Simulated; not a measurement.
# Te_F (−1) in a 72-atom cell of MgF2 (P4_2/mnm), part 2 of 2

Aim: the structure, spin and electronic states of Te_F in MgF2 (P4_2/mnm) with charge −1. The model is a cell of 72 host atoms with 1 F taken out and 1 Te put in.

Plane-wave PAW DFT, PBEsol; relaxation and single points of a defect supercell at fixed charge in a uniform background.

So far: The starting structure; Geometry, PBEsol.

## 3. Single point on the relaxed structure

Level of this step: plane-wave PAW DFT, PBEsol; single point of a charged defect supercell on the structure relaxed with PBEsol; PAW set soft_1.

Defect states can disperse in a cell of this size, so the energy is taken again at a 2×2×2 shifted mesh, on the relaxed structure. This run also reports how far each state near the gap is spread.

The sampling is now a 2×2×2 shifted mesh.

File qm1.point/input.yaml:

```yaml
crystal:
  checkpoint: "../qm1.relax.run"
  host: checkpoint
total_charge: -1
basis:
  ecutwfc: 420
  xc_grid: 2
hamiltonian:
  xc: pbesol
  pseudopotentials: { kind: paw, paw: { folder: soft_1 }, xc_functional: pbe }
kpoints:
  mp_grid: { grid: [2, 2, 2], shift: [0.5, 0.5, 0.5] }
scf:
  occupations: { method: fermi_dirac, width: 0.01 }
  max_iter: 60
output:
  forces: true
  eigenvalues: true
  charged_corrections:
    epsilon: [2.03, 2.03, 2.06]
    static_epsilon: [5.73, 5.73, 4.84]
    defect_position: [0.401731, 0.598269, 0.5]
  eigenstates: { localisation: true }
  populations: true
  band_densities: [{ bands: [v1, v1] }, { bands: [c1, c1] }]
  write_density: true
  write_potential: true
  volumetric_format: npy
  elf: true
checkpoint:
  read: "../qm1.relax.run"
  write: "../qm1.point.run"
  compress: false
  write_wavefunctions: false
  write_every: 100000
```

Run with:

```sh
> dft run input.yaml --threads 4 --pin off --max-ram 15073MiB --backend cpu --events-out ev --progress --plain --runs-dir out
```

Numbers of over 12 decimals in the logs are rounded to 6 here.

The program printed:

```text
[...]
crystal.checkpoint: the structure is that of <dir>, a `relax` run, at its step 18: its result, under pbesol at a charge of -1 e; 72 atoms read, 0 with a starting moment; crystal.structure_sha256 for this input is
[...]
Crystal: 72 atoms, lattice volume = 791.292 Å³
Basis set: ecut = 420 eV, 15483 PW (Γ), exchange–correlation on 128×128×128 points (8 copies of the dense FFT grid, shifted against one another)
Bands: 365, of which v1, the nominal top of the filled ones, is band 293 counted from 1 (292 counted from 0)
Symmetry: 1 space group operations
[...]
k-points: 4 of 8 (time reversal used)
[...]
iter 1 solved again at ethr=5.56e-8 eV; its pass at ethr=3.10e-3 eV (dr2=3.26e-4 eV) is discarded
[...]
SCF iter   4: F=-90518.393448 eV  HF=-90518.393448 eV  |F-HF|=3.42e-9  |Δ(HF+E_count)|=   7.00e-8  Δρ=1.35e-6  dr2=1.10e-8  ethr=1.71e-11  ⟨swp⟩=14.8  Hψ=11017  notcnv=0
SCF 1 converged in 4 iterations: F = -90518.393448 eV  dr2 = 1.10e-8
[...]
SCF converged after 4 iterations
Free energy (F): -90518.393448 eV
[...]
Internal energy: -90518.393448 eV  (E = F + TS)
E sigma→0 (E₀):  -90518.393448 eV
Fermi energy:    8.380047 eV
[...]
--- Forces (eV/Å), atoms counted from 1 ---
  atom   1  Mg     0.00017440    -0.00060613     0.00047695
  atom   2  Mg     0.00075382    -0.00047980     0.00002470
  [... 6 atoms left out ...]
  atom   9  F      0.00119477    -0.00256609    -0.00192747
  [... 5 atoms left out ...]
  atom  15  F      0.00096143    -0.00056253     0.00130564
  [... 6 atoms left out ...]
  atom  22  F      0.00135335    -0.00076554     0.00117657
  [... 2 atoms left out ...]
  atom  25  Mg    -0.00040617     0.00007660     0.00132268
  [... 2 atoms left out ...]
  atom  28  Te    -0.00523266     0.00036734     0.00054917
  [... 19 atoms left out ...]
  atom  48  F     -0.00020295    -0.00040495    -0.00015252
  [... 13 atoms left out ...]
  atom  62  Mg     0.00008315     0.00010616    -0.00115102
  [... 2 atoms left out ...]
  atom  65  F     -0.00089732    -0.00136457    -0.00014469
  [... 2 atoms left out ...]
  atom  68  Mg    -0.00001994     0.00213720     0.00068012
  [... 2 atoms left out ...]
  atom  71  F      0.00011921    -0.00029031     0.00035209
  [... 1 atom left out ...]
  max |Σ_I F_I| component: 4.48e-5 eV/Å
[...]
F Makov-Payne    = n/a  (the rows are of the electrons' constant alone; dft place-levels tells what screens the charge)
[...]
--- Band table (eV) ---
[...]
[... further k-points left out ...]
--- Löwdin populations: 72 sites ---
  site symbol       q [e]
     0     Mg      8.3494
     1     Mg      8.3468
  [... 6 atoms left out ...]
     8      F      7.7764
  [... 5 atoms left out ...]
    14      F      7.7764
  [... 6 atoms left out ...]
    21      F      7.7806
  [... 2 atoms left out ...]
    24     Mg      8.4353
  [... 2 atoms left out ...]
    27     Te     17.1659
  [... 19 atoms left out ...]
    47      F      7.7801
  [... 13 atoms left out ...]
    61     Mg      8.4283
  [... 2 atoms left out ...]
    64      F      7.7788
  [... 2 atoms left out ...]
    67     Mg      8.4284
  [... 2 atoms left out ...]
    70      F      7.7788
  [... 1 atom left out ...]
  spilling = 0.004437 (of n_electrons = 586.000000)
--- Band densities, each state counted as filled ---
  window                                       electrons  max residual (eV)  cut levels
  bands: [v1, v1]                               2.000000             3.0e-9           0
  bands: [c1, c1]                               2.000000             1.3e-4           0
```

Wall time 93 s (4 threads of Arm Neoverse V1, shared host); peak memory 4.9 GiB; 6.1 min of CPU time.

Under PBEsol at a 2×2×2 shifted mesh the largest force component on this structure is 0.01 eV/Å.

States next to the filling edge at the first k-point, on the run's own zero (eigenstates.tsv). The participation number counts the atoms that a state is spread over, of 72; bands count from 0.

```tsv
spin	band	energy (eV)	occupation	participation	largest share on	share
both	287	2.928	2.00	4.0	F35	0.36
both	288	3.031	2.00	4.9	F35	0.32
both	289	3.092	2.00	4.0	F29	0.36
both	290	5.898	2.00	3.5	Te28	0.51
both	291	6.275	2.00	3.0	Te28	0.56
both	292	6.544	2.00	2.9	Te28	0.57
both	293	10.228	0.00	66.2	F66	0.03
both	294	11.366	0.00	51.0	F66	0.05
both	295	11.421	0.00	59.7	F65	0.03
both	296	11.580	0.00	57.5	F47	0.04
both	297	12.226	0.00	50.1	Te28	0.05
```

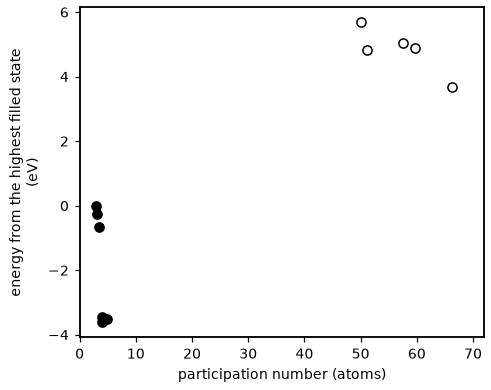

States next to the filling edge at the first k-point: energy against spread. Filled marks are occupied, open marks empty.

Under PBEsol at the first k-point of a 2×2×2 shifted mesh, the highest filled state is spread over 3 of 72 atoms, and the lowest empty one, 3.68 eV above it, is spread over 66 of 72 atoms.

Valence electrons by atom (Löwdin), nearest atoms first, with the excess over far atoms of the same element, which can also hold differences between inequivalent host sites (the log counts sites from 0):

```tsv
atom	distance from the centre (Å)	electrons	excess
Te28	0.91	17.166	-
Mg62	2.14	8.428	0.081
Mg68	2.15	8.428	0.081
Mg25	2.65	8.435	0.088
F48	2.67	7.780	0.002
F65	2.83	7.779	0.001
F71	2.84	7.779	0.001
F9	3.11	7.776	-0.001
```

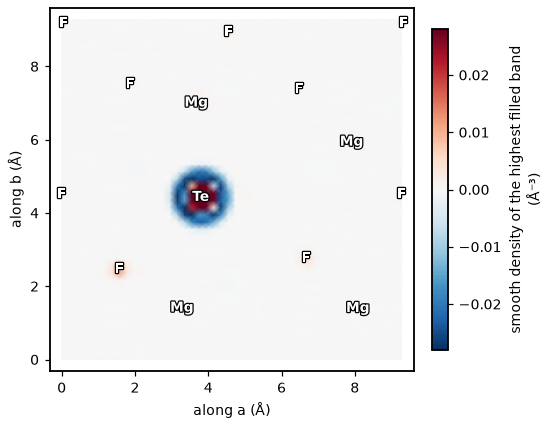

Smooth density of the highest filled band in the ab plane at fractional z = 0.500, through the centre, with atoms of Mg and F and Te within 0.45 Å of it.

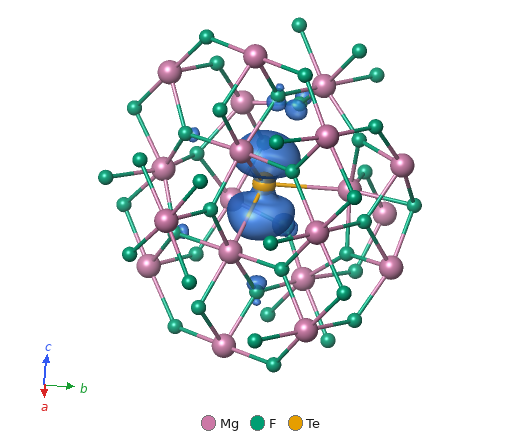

Surface of smooth density of the highest filled band = 0.077 Å⁻³, which holds about 50 % of the integral of its size. Atoms within 5.5 Å of the centre are drawn.

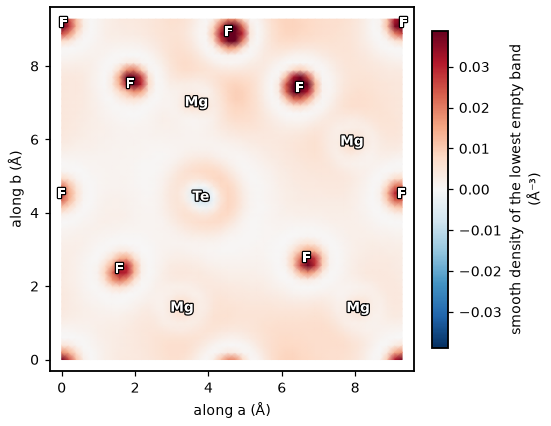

Smooth density of the lowest empty band in the ab plane at fractional z = 0.500, through the centre, with atoms of Mg and F and Te within 0.45 Å of it.

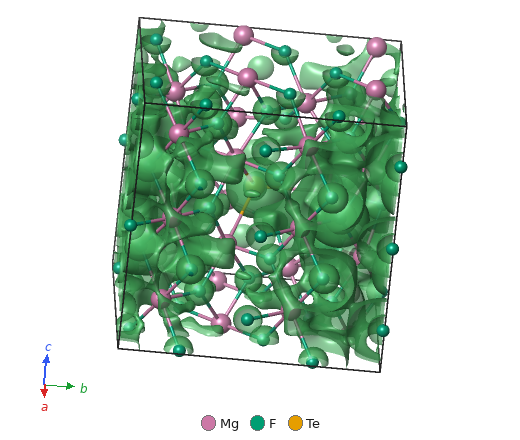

Surfaces of smooth density of the lowest empty band = ±0.0032 Å⁻³, which hold about 50 % of the integral of its size. The two colours are the two signs. Bonds to atoms that aren't drawn are left out.

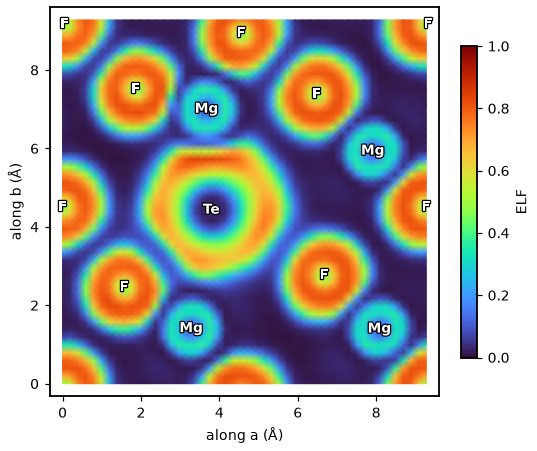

ELF in the ab plane at fractional z = 0.500, through the centre, with atoms of Mg and F and Te within 0.45 Å of it. It is the smooth field of the valence electrons, not physical close to the nuclei.

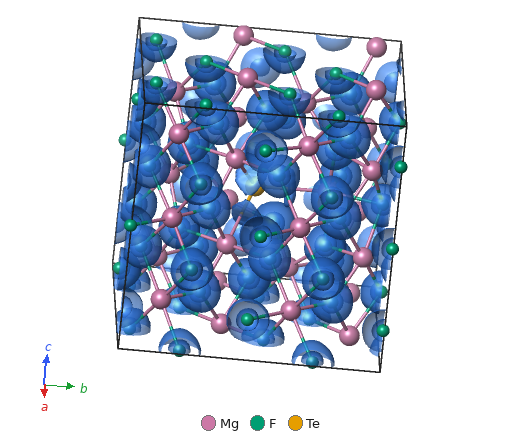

Surface of ELF = 0.76. Bonds to atoms that aren't drawn are left out.

## 4. Outcome

| Item | Value |
| --- | --- |
| charge | −1 |
| total moment | none, the run has no spin polarisation |
| energy gained in the first finished relaxation of this state as set up | 10.65 eV, from the randomly displaced start |
| largest displacement from the ideal sites | 1.10 Å |
| neighbours of Te28 | Mg 2.58, Mg 2.64, Mg 2.64, F 2.91, F 2.91, F 2.98 Å |
| move of Te28 off its site | 0.91 Å |
| highest filled state at the first k-point | spread over 3 of 72 atoms |
| lowest empty state at the first k-point | 3.68 eV above it, spread over 66 of 72 atoms |

In words: At charge −1 the cell relaxes by 10.65 eV from its start (a figure that depends in part on that start) in its first finished relaxation; after the last one (PBEsol) atoms stand up to 1.10 Å from the ideal sites; at the first k-point the highest filled state is spread over 3 of 72 atoms and the lowest empty one lies 3.68 eV above it. The energy fell by 10.649 eV from the randomly displaced start; against the sites as typed, Mg25 ends farthest off, by 1.10 Å, once the mean shift is taken out. Te28 ends 0.91 Å from where it was put, so the defect's name tells the start alone. What this leaves open: PBEsol makes the gap too small and tends to spread out bound carriers; spin–orbit coupling, which can matter with heavy atoms, is left out.

[Logs are printed without paths, hosts, clocks, repeated set-up lines and the standing remarks that a program may print on its own settings, such as how far it seeks lower states.]

[Hosts, paths, dates, database ids (printed as entryN), source tags and the programs' standing remarks are cut or masked in the printed files.]

[A defect's name tells the site on which it was built; relaxed atoms can leave that site.]

[For some hosts the program warned that the k-mesh of the response run may be too coarse for force constants and the static dielectric constant; such warnings are not shown here.]
